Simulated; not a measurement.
## Zr (P6_3/mmc, 2 atoms in the cell): energy less the reference against strain, fitted and tested on a withheld row

System: Zr (P6_3/mmc, 2 atoms in the cell), 2 Zr in the cell. From the study “Zr (P6_3/mmc, 2 atoms in the cell) under biaxial strain in the (0001) plane, that of a and b”.

Method: DFT LDA, scalar-relativistic, plane waves, PAW; PAW set soft_1. Settings shared by all rows: cutoff 420 eV, 15×15×8 k-mesh. The PAW files were made for PBE; the program adapts parts of them to the functional of the run, but their partial waves stay those of PBE, an approximation that was not tested in this session. Only the zone centre was solved, so an instability at another wavevector cannot show here.

Stress is positive in compression; energies are extrapolated to zero smearing, and E0 is that at rest; the edges not held and the atoms are relaxed in each cell; all runs use 15×15×8 k points and Methfessel-Paxton smearing of 0.2 eV.

Computed values, one withheld:

```csv
strain (%),energy less the reference (meV/atom)
-4,27.78
-3,15.94
-2,7.06
-1,1.75
0,0.00
1,?
2,7.83
3,17.64
4,31.26
```

Fit the rows given and predict the energy less the reference at strain = 1 %.

**Law.** Counted from rest, the energy starts with the square of the strain, and a cubic term holds the first anharmonic part. In symbols, E = c2 x² + c3 x³, x in %, with energy less the reference in meV/atom.

**Fit.** Least squares on 7 rows gives c2 = 1.8504 and c3 = 0.028109.

```csv
strain (%),computed,fit,computed − fit
-4,27.78,27.807,-0.027
-3,15.94,15.895,0.045
-2,7.06,7.177,-0.117
-1,1.75,1.822,-0.072
2,7.83,7.626,0.204
3,17.64,17.413,0.227
4,31.26,31.405,-0.145
```

The cubic term is positive, so stretching costs more than compression of the same size.

**Prediction.** At strain = 1 % the law predicts 1.879 meV/atom. The computed value is 1.95 meV/atom, 0.071 above the prediction. The row lies between fitted rows, so this is an interpolation. The miss is smaller than the rms residual of the fit, 0.139.

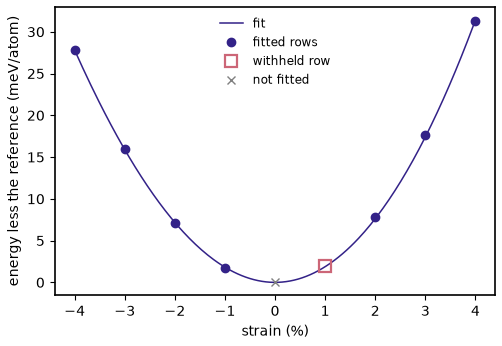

The rows, the fitted law and the withheld row.

Wall times in the study that this comes from, which may hold more runs than are used here (LDA, Zr, 2 atoms, k-mesh 15×15×8, cutoff 420 eV), all on 4 threads of Arm Neoverse V1, shared host:

| run | runs | wall time |
| --- | --- | --- |
| cell relaxation | 10 | 5.5 to 9.5 s each |
| DFPT phonons | 9 | 18 to 20 s each |

[Logs are printed without paths, hosts, clocks, repeated set-up lines and the standing remarks that a program may print on its own settings, such as how far it seeks lower states.]

[Hosts, paths, dates, database ids (printed as entryN), source tags and the programs' standing remarks are cut or masked in the printed files.]
